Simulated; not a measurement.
The system is TiFeH2, space group Cmmm.

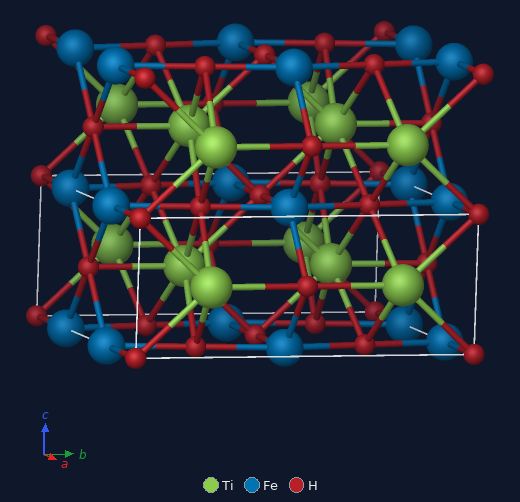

The structure (titanium green, iron blue, hydrogen red). 1×1×2 conventional cells are drawn. Some periodic images of atoms are drawn too.

It takes space group Cmmm (No. 65, orthorhombic). Conventional cell: a = 6.144 Å, b = 7.026 Å, c = 2.784 Å, α = 90.00°, β = 90.00°, γ = 90.00°. Nearest to Ti lie 7 H at 1.99 to 2.09 Å. Fe has 5 H at 1.78 to 1.88 Å nearest. Nearest to H lie 2 Fe at 1.78 Å and 4 Ti at 2.09 Å. Nearest to H lie 2 Fe at 1.81 Å and 4 Ti at 2.06 Å. Nearest to H lie 4 Fe at 1.88 Å and 2 Ti at 1.99 Å. Farther neighbours are not listed.

```cif
data_structure
_symmetry_space_group_name_H-M 'P 1'
_symmetry_Int_Tables_number 1
_cell_length_a 4.6665
_cell_length_b 4.6665
_cell_length_c 2.7836
_cell_angle_alpha 90.000
_cell_angle_beta 90.000
_cell_angle_gamma 97.661
_cell_volume 60.07
loop_
_atom_site_label
_atom_site_type_symbol
_atom_site_fract_x
_atom_site_fract_y
_atom_site_fract_z
_atom_site_occupancy
Ti1 Ti 0.21689 0.78311 0.50000 1
Ti2 Ti 0.78311 0.21689 0.50000 1
Fe3 Fe 0.29527 0.29527 0.00000 1
Fe4 Fe 0.70473 0.70473 0.00000 1
H5 H 0.50000 0.00000 0.00000 1
H6 H 0.00000 0.00000 0.00000 1
H7 H 0.00000 0.50000 0.00000 1
H8 H 0.50000 0.50000 0.50000 1
```

Computed with an electronic-structure code: PBEsol; plane-wave spin-polarised DFT, collinear, default PAW files, self-consistent single point. Settings: cutoff 420 eV, 8×8×14 k-mesh, Fermi-Dirac occupations, smearing width 0.1 eV, initial order antiferro +-, supercell matrix ([1, 0, 0], [0, 1, 0], [0, 0, 1]), start orbitals atoms, PAW set soft 2, starting moments 0 0 2.8 -2.8 0 0 0 0 μB. Functional: PBEsol. The cell is a computed entry of a database, at its computed volume; whether it is the phase that this substance takes at low temperature was not checked, so the results belong to this structure alone.

What does the calculation give for the site moment?

Opposed moments of equal size cancel, so the cell has no net moment. Symmetry leaves 5 kinds of site among the 8 atoms, and equivalent atoms carry values of equal size. Of the site moment by atom, the largest in size is 0.522 μB, on Fe3.

Site moment by atom:

```tsv
atom	site moment (μB)
Ti1	0.000
Ti2	0.000
Fe3	0.522
Fe4	-0.522
H5	0.000
H6	0.000
H7	0.000
H8	0.000
```

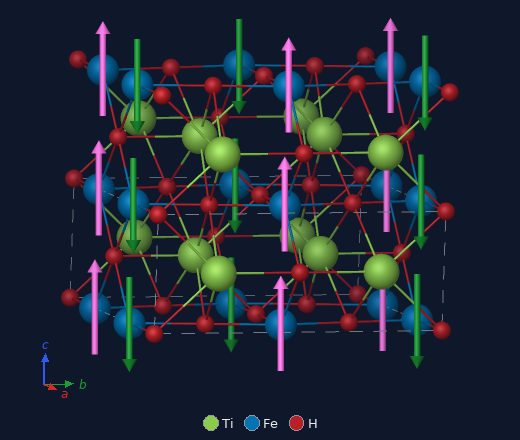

Site moment as arrows, the longest 0.522 μB. Up and down stand for the sign. Arrows give size and sign along the axis of quantisation, drawn up and down the page. The two directions have two colours. 1×1×2 conventional cells are drawn.

The run (SCF, PBEsol, spin-polarised, TiFeH2, 8 atoms, k-mesh 8×8×14, cutoff 420 eV) took 41 s on 4 threads of AMD EPYC 7R32 (Zen 2), shared host.

[Logs and program files are shortened in this print: banners, set-up blocks, solver, clock and traceback lines can be left out without a mark of their own.]

[Logs are printed without paths, hosts, clocks, repeated set-up lines and the standing remarks that a program may print on its own settings, such as how far it seeks lower states.]

[Hosts, paths, dates, database ids (printed as entryN), source tags and the programs' standing remarks are cut or masked in the printed files.]

[Where a cell is said to come from a database of computed structures, the database is the Materials Project.]
